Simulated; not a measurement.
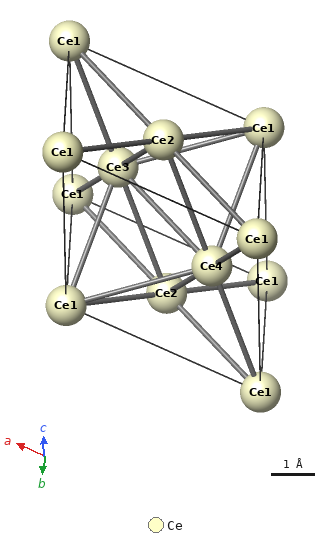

Fig. 1: The structure as given in the input (ball-and-stick view of the cell of the calculation, seen at an oblique angle; atoms are numbered from 1 in the order of the input). Near neighbours in the crystal (not all of them lie inside the picture): Ce has 12 Ce at 3.65 Å.

# Single-point calculation of Ce

- system: Ce (Fm-3m, 4 atoms in the cell)
- method: DFT, LDA, all-electron LAPW, scalar-relativistic

The structure derives from an entry of the Crystallography Open Database. It belongs to a series of runs on one base structure; here: moments turn by 90 degrees from cell to cell along q = [1, 2, 3]/4, LAPW. Figures and captions count atoms from 1; the log counts them from 0 in places.

The input:
```yaml
crystal:
  lattice:
    - [-5.1612, 0.0, 0.0]
    - [0.0, 0.0, 5.1612]
    - [-2.5806, 5.1612, 2.5806]
  atoms:
    - { symbol: Ce, position: [0.0, 0.0, 0.0], spin: 0.6, spin_axis: [1.0, 0.0, 0.0] }
    - { symbol: Ce, position: [0.5, 0.5, 0.0], spin: 0.6, spin_axis: [-1.0, 0.0, 0.0] }
    - { symbol: Ce, position: [0.75, 0.25, 0.5], spin: 0.6, spin_axis: [0.0, 1.0, 0.0] }
    - { symbol: Ce, position: [0.25, 0.75, 0.5], spin: 0.6, spin_axis: [0.0, -1.0, 0.0] }
magnetization:
  noncollinear: true
kpoints:
  mp_grid: { grid: [6, 6, 6] }
scf:
  occupations: { method: fermi_dirac, width: 0.1 }
hamiltonian:
  xc: lda
  pseudopotentials: { kind: all_electron, lapw: { basis_error: 0.001 } }
output:
  eigenvalues: false
```

Machine: 2 threads of AMD EPYC (Zen 5), 24 GiB of memory available, shared host.

Run as:
```bash
dft run input.yaml --threads 2 --pin off --max-ram 6144MiB --backend cpu --events-out ev --progress --plain --runs-dir out
```

Log:
```
settings of this run that can trade accuracy for cost: output.eigenvalues: false. Do not mix this run's numbers with those of runs without the same settings; the input reference describes each key
LAPW: plane waves up to 5.967 Å⁻¹, error target 1.0e-3 eV per atom; small_component_spin mean_spin; Ce in spheres of 1.825 Å, 28 of its electrons in bands, Dirac shells [] (how accurate: hamiltonian.pseudopotentials.lapw.basis_error, Limitations)
band count auto-derived: 182 (N_el = 112.0; filled up to band 112; 136 by the electrons, moments and atoms)
Engine: dft, x86_64-unknown-linux-gnu
Pseudopotentials: kind: all_electron
Pseudopotential: Ce, LAPW, valence charge 28, lapw/all_electron/scalar/gaussian/Ce, Koelling and Harmon's equation, gaussian nucleus
Functional definition: SPW92
  exchange = slater_x
  correlation = pw_c
Crystal: 4 atoms, lattice volume = 137.484 Å³
Basis set: ecut = 135.66516477724258 eV, 485 PW (Γ), exchange–correlation at level 2
Bands: 182, of which v1, the nominal top of the filled ones, is band 112 counted from 1 (111 counted from 0)
Symmetry: 64 space group operations + 64 with time reversal
Moments: of one size on atoms that these operations exchange, one fixing the others by the rotation that the starting moments gave each, and all in one plane where the starting moments lie in one or along one axis (crystal.symmetry.detect: false holds none)
k-points: 30 of 216
Non-local potential: Ce, projectors of the file, none
Initial density: superposition of atomic densities (chi_scale 0.1, normalization cell)
Starting moments: Σ|m| = 2.4 μB on 4 of 4 sites
Starting magnetic order: non-collinear, coplanar, bands' spin odd in k along the normal of the moments' plane (f-wave); no spin on the planes through Γ normal to [1 -1 0], [1 1 -2], [1 1 0] of the run's lattice
Initial wavefunctions: plane waves of lowest kinetic energy (no species holds an atomic orbital)
Functional: x = slater, c = lda
iter 1 solved again at ethr=1.21e-4 eV; its pass at ethr=1.00e-1 eV (dr2=1.35e-1 eV) is discarded
SCF iter   1: F=—  HF=-963685.194169 eV  |F-HF|=—  |Δ(HF+E_count)|=         —  Δρ=1.01e-2  dr2=1.36e-1  dr2_m=4.75e-2  ethr=1.21e-4  |M|=7.76e-17 ∫|m|=9.30e-1 μB  β_m=0.30  ⟨swp⟩=3.0  Hψ=32955  notcnv=0
preconditioner: auto → Kerker (q_TF=auto, 2.637 Å⁻¹)  [metal: Δε(μ)=0.022 eV  Ē_g=11.919 eV  σ=0.100 eV  W_gap=0.06  n_scr=36 (ndim 8)  ℏωp=20.0 eV  f_vac=0.000  D(μ)=11.64/eV (n_scr^D=130)]
spin=Noncollinear: Kerker preconditioning applied to the charge; magnetization (m_x, m_y, m_z) channels mix plain (no charge-response kernel on spin).
SCF iter   2: F=—  HF=-963687.006720 eV  |F-HF|=—  |Δ(HF+E_count)|=    1.81e0  Δρ=1.96e-2  dr2=3.46e-1  dr2_m=2.41e-1  ethr=1.21e-4  |M|=7.77e-16 ∫|m|=5.32e0 μB  β_m=1.00  ⟨swp⟩=3.0  Hψ=18642  notcnv=0
iter 3 solved again at ethr=9.96e-6 eV; its pass at ethr=1.21e-4 eV (dr2=1.12e-2 eV) is discarded
SCF iter   3: F=—  HF=-963684.149727 eV  |F-HF|=—  |Δ(HF+E_count)|=    2.86e0  Δρ=9.84e-3  dr2=1.12e-2  dr2_m=6.10e-2  ethr=9.96e-6  |M|=3.72e-16 ∫|m|=3.69e0 μB  β_m=0.30  ⟨swp⟩=2.0  Hψ=29281  notcnv=0
SCF iter   4: F=—  HF=-963684.269841 eV  |F-HF|=—  |Δ(HF+E_count)|=   1.20e-1  Δρ=1.10e-2  dr2=9.68e-3  dr2_m=7.63e-2  ethr=9.96e-6  |M|=7.95e-17 ∫|m|=2.98e0 μB  β_m=0.30  ⟨swp⟩=2.5  Hψ=16614  notcnv=0
SCF iter   5: F=—  HF=-963684.301916 eV  |F-HF|=—  |Δ(HF+E_count)|=   3.21e-2  Δρ=6.98e-3  dr2=2.65e-3  dr2_m=3.07e-2  ethr=8.64e-6  |M|=2.43e-16 ∫|m|=3.11e0 μB  β_m=0.30  ⟨swp⟩=2.0  Hψ=15881  notcnv=0
SCF iter   6: F=—  HF=-963684.343476 eV  |F-HF|=—  |Δ(HF+E_count)|=   4.16e-2  Δρ=3.61e-3  dr2=1.16e-3  dr2_m=8.22e-3  ethr=2.36e-6  |M|=1.63e-16 ∫|m|=3.32e0 μB  β_m=1.00  ⟨swp⟩=3.0  Hψ=17109  notcnv=0
SCF iter   7: F=—  HF=-963684.373911 eV  |F-HF|=—  |Δ(HF+E_count)|=         —  Δρ=3.75e-3  dr2=7.11e-4  dr2_m=8.88e-3  ethr=1.03e-6  |M|=1.80e-17 ∫|m|=2.68e0 μB  β_m=0.30  ⟨swp⟩=3.0  Hψ=17666  notcnv=0
the basis was enlarged: its passes take 11.2 MiB over the memory plan, 2 of 2 planned eigensolver slots
SCF iter   8: F=—  HF=-963684.379049 eV  |F-HF|=—  |Δ(HF+E_count)|=   5.14e-3  Δρ=2.82e-3  dr2=9.25e-5  dr2_m=5.00e-3  ethr=6.35e-7  |M|=1.30e-16 ∫|m|=2.64e0 μB  β_m=0.30  ⟨swp⟩=2.9  Hψ=17157  notcnv=0
Mixer restart at iter 8: flushing history
spin-set hold released at iteration 8 (site moments contracting): the magnetisation degrees of freedom join the quasi-Newton model from the next iteration; the mixer history was flushed
SCF iter   9: F=—  HF=-963684.383736 eV  |F-HF|=—  |Δ(HF+E_count)|=   4.69e-3  Δρ=2.10e-3  dr2=2.93e-5  dr2_m=2.78e-3  ethr=8.26e-8  |M|=1.94e-17 ∫|m|=2.62e0 μB  β_m=0.65  ⟨swp⟩=3.0  Hψ=17972  notcnv=0
SCF iter  10: F=—  HF=-963684.636583 eV  |F-HF|=—  |Δ(HF+E_count)|=   2.53e-1  Δρ=6.15e-3  dr2=2.95e-2  dr2_m=2.39e-2  ethr=2.61e-8  |M|=2.22e-16 ∫|m|=1.54e0 μB  β_m=0.12  ⟨swp⟩=4.0  Hψ=21541  notcnv=0  recentre
SCF iter  11: F=—  HF=-963684.391962 eV  |F-HF|=—  |Δ(HF+E_count)|=   2.45e-1  Δρ=1.20e-3  dr2=2.59e-4  dr2_m=9.04e-4  ethr=2.61e-8  |M|=5.98e-17 ∫|m|=2.53e0 μB  β_m=0.25  ⟨swp⟩=4.0  Hψ=21228  notcnv=0
SCF iter  12: F=—  HF=-963684.396285 eV  |F-HF|=—  |Δ(HF+E_count)|=   4.32e-3  Δρ=1.12e-3  dr2=5.18e-5  dr2_m=7.90e-4  ethr=2.61e-8  |M|=2.93e-17 ∫|m|=2.13e0 μB  β_m=0.69  ⟨swp⟩=3.0  Hψ=19022  notcnv=0
SCF iter  13: F=—  HF=-963684.398752 eV  |F-HF|=—  |Δ(HF+E_count)|=   2.47e-3  Δρ=6.06e-4  dr2=1.43e-5  dr2_m=2.32e-4  ethr=2.61e-8  |M|=1.33e-17 ∫|m|=1.92e0 μB  β_m=0.84  ⟨swp⟩=3.0  Hψ=18911  notcnv=0
SCF iter  14: F=-963684.369424 eV  HF=-963684.403163 eV  |F-HF|=3.37e-2  |Δ(HF+E_count)|=   4.41e-3  Δρ=5.28e-4  dr2=3.66e-4  dr2_m=5.29e-5  ethr=1.28e-8  |M|=4.49e-17 ∫|m|=1.72e0 μB  β_m=0.18  ⟨swp⟩=3.1  Hψ=19491  notcnv=0  recentre
SCF iter  15: F=-963684.397422 eV  HF=-963684.399528 eV  |F-HF|=2.11e-3  |Δ(HF+E_count)|=   3.63e-3  Δρ=5.43e-4  dr2=4.08e-5  dr2_m=1.86e-4  ethr=1.28e-8  |M|=2.01e-16 ∫|m|=1.82e0 μB  β_m=0.46  ⟨swp⟩=3.0  Hψ=19349  notcnv=0
SCF iter  16: F=-963684.398257 eV  HF=-963684.400413 eV  |F-HF|=2.16e-3  |Δ(HF+E_count)|=   8.85e-4  Δρ=1.40e-4  dr2=2.74e-5  dr2_m=4.87e-6  ethr=1.28e-8  |M|=4.61e-17 ∫|m|=1.52e0 μB  β_m=0.28  ⟨swp⟩=3.0  Hψ=19550  notcnv=0
SCF iter  17: F=-963684.399451 eV  HF=-963684.400264 eV  |F-HF|=8.13e-4  |Δ(HF+E_count)|=   1.50e-4  Δρ=8.55e-5  dr2=1.00e-5  dr2_m=2.58e-7  ethr=1.28e-8  |M|=9.65e-17 ∫|m|=1.56e0 μB  β_m=0.27  ⟨swp⟩=2.9  Hψ=17322  notcnv=0
SCF iter  18: F=-963684.400206 eV  HF=-963684.400210 eV  |F-HF|=3.93e-6  |Δ(HF+E_count)|=   5.39e-5  Δρ=2.39e-5  dr2=5.75e-7  dr2_m=3.61e-7  ethr=8.94e-9  |M|=9.01e-17 ∫|m|=1.52e0 μB  β_m=0.63  ⟨swp⟩=2.5  Hψ=17246  notcnv=0
SCF iter  19: F=-963684.400215 eV  HF=-963684.400216 eV  |F-HF|=1.23e-6  |Δ(HF+E_count)|=   6.61e-6  Δρ=1.23e-5  dr2=3.06e-7  dr2_m=6.07e-8  ethr=5.14e-10  |M|=2.07e-17 ∫|m|=1.49e0 μB  β_m=0.73  ⟨swp⟩=3.0  Hψ=17960  notcnv=0
SCF iter  20: F=-963684.400218 eV  HF=-963684.400218 eV  |F-HF|=2.25e-7  |Δ(HF+E_count)|=   1.48e-6  Δρ=5.02e-6  dr2=5.20e-8  dr2_m=1.01e-9  ethr=2.73e-10  |M|=1.22e-16 ∫|m|=1.48e0 μB  β_m=0.74  ⟨swp⟩=3.0  Hψ=18189  notcnv=0
SCF iter  21: F=-963684.400218 eV  HF=-963684.400218 eV  |F-HF|=5.82e-10  |Δ(HF+E_count)|=   3.77e-8  Δρ=2.97e-6  dr2=1.92e-8  dr2_m=1.19e-9  ethr=4.64e-11  |M|=1.53e-17 ∫|m|=1.47e0 μB  β_m=0.87  ⟨swp⟩=2.0  Hψ=17221  notcnv=0
SCF iter  22: F=-963684.400218 eV  HF=-963684.400218 eV  |F-HF|=6.40e-9  |Δ(HF+E_count)|=   1.89e-8  Δρ=1.64e-6  dr2=6.10e-9  dr2_m=1.46e-10  ethr=2.43e-11 (applied; sched 1.72e-11)  |M|=1.31e-16 ∫|m|=1.48e0 μB  β_m=0.94  ⟨swp⟩=2.0  Hψ=17221  notcnv=0
SCF iter  23: F=-963684.400218 eV  HF=-963684.400218 eV  |F-HF|=1.28e-9  |Δ(HF+E_count)|=   2.68e-9  Δρ=3.53e-7  dr2=3.24e-10  dr2_m=2.53e-12  ethr=2.43e-11 (applied; sched 5.45e-12)  |M|=2.04e-16 ∫|m|=1.48e0 μB  ⟨swp⟩=2.0  Hψ=17221  notcnv=0
at 3 of the mixer's solves, the last at iteration 16, it left a direction of its history that read negative out of its fit and stepped the other way along it
SCF 1 converged in 23 iterations: F = -963684.400218 eV  dr2 = 3.24e-10
```

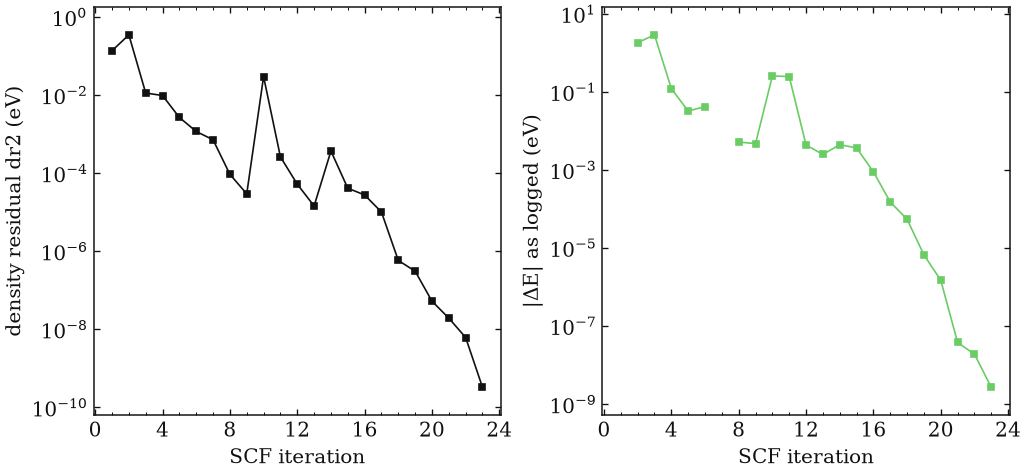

Fig. 2: Convergence of the self-consistent field: density residual dr2 and size of the energy change against the SCF iteration. The residual falls unevenly and jumps up by a factor of two or more 3 times on the way down.

```
WARN: this state was not checked for a lower one beside it: the run's test of it (scf.lower_state_search) could not run behind this SCF: none is made under non-collinear spin (noncollinear)
SCF converged after 23 iterations
Magnetization: |M| = 0.0000 μB,  M = (+0.0000, -0.0000, -0.0000) μB
Absolute magnetization: 1.4763 μB (∫|m|)
  site 0: m = (+0.3580, +0.0000, +0.0000) μB, |m| = 0.3580 μB  (R = 1.82 Å)
  site 1: m = (-0.3580, +0.0000, +0.0000) μB, |m| = 0.3580 μB  (R = 1.82 Å)
  site 2: m = (+0.0000, +0.3580, +0.0000) μB, |m| = 0.3580 μB  (R = 1.82 Å)
  site 3: m = (+0.0000, -0.3580, +0.0000) μB, |m| = 0.3580 μB  (R = 1.82 Å)
Free energy (F): -963684.400218 eV
Harris-Foulkes:  -963684.400218 eV  (|F-HF|=1.28e-9)
Internal energy: -963683.646852 eV  (E = F + TS)
E sigma→0 (E₀):  -963684.023535 eV
Entropy (-TS):   -0.753366 eV (-188.342 meV/atom)
Fermi energy:    14.603008 eV
--- Per-component energies (eV) ---
  E_band       = -8131.537613
  E_kinetic    = 1031397.859433
  E_xc         = -22146.613752
  E_electrostatic = -1972934.892532  (all electrons and nuclei)
  E_smearing   = -0.753366  (= −TS)
  E_closure    = 0.000000  (closes the sum)
  E_atoms      = -963658.514873  (free atoms, spherical and without spin; not in F)
  Σ components = -963684.400218   (vs F -963684.400218, Δ=0.00e0)
  Basis errors (estimates in eV, not in F): energy 2.0e-4 per atom: plane waves 1.8e-4 (9.1e-5 summed), levels above the bands 2.1e-13, relativity 3.1e-9, radial functions 2.1e-5, core shells 1.1e-7; eigenvalues (radial functions only) 1.0e-6; not estimated: angular momenta, meshes, grids; target (lapw.basis_error) 1.0e-3; muffin-tin radii Ce 1.825 Å
settings of this run that can trade accuracy for cost: output.eigenvalues: false. Do not mix this run's numbers with those of runs without the same settings; the input reference describes each key
```

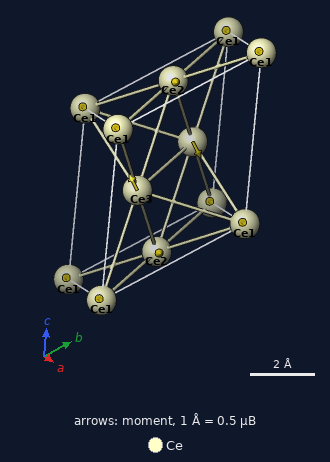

Fig. 3: Magnetic moments of the sites as yellow arrows (ball-and-stick view of the cell of the calculation, seen slightly off an axis; atoms are numbered from 1 in the order of the input); small moments hardly show. Site moments: all 4 Ce atoms (0.31 μB). They are counted near the atoms and needn't add up to the moment of the cell.

Results in brief:

| quantity | value |
| --- | --- |
| outcome | converged |
| space group (tolerance 0.01 Å) | Fm-3m (225) |
| electrons in bands (core shells apart) | 112 |
| free energy | −963684.4002 eV |
| Fermi energy | 14.603 eV |
| net moment of the cell | 0.00 μB |
| integrated absolute moment | 1.48 μB |
| wall time | 3.7 min (CPU time 7.3 min) |
| peak memory | 1.8 GiB |

Remarks:

The electronic state found may not be the lowest one. Warnings of the run: the state was not tested for a lower one.
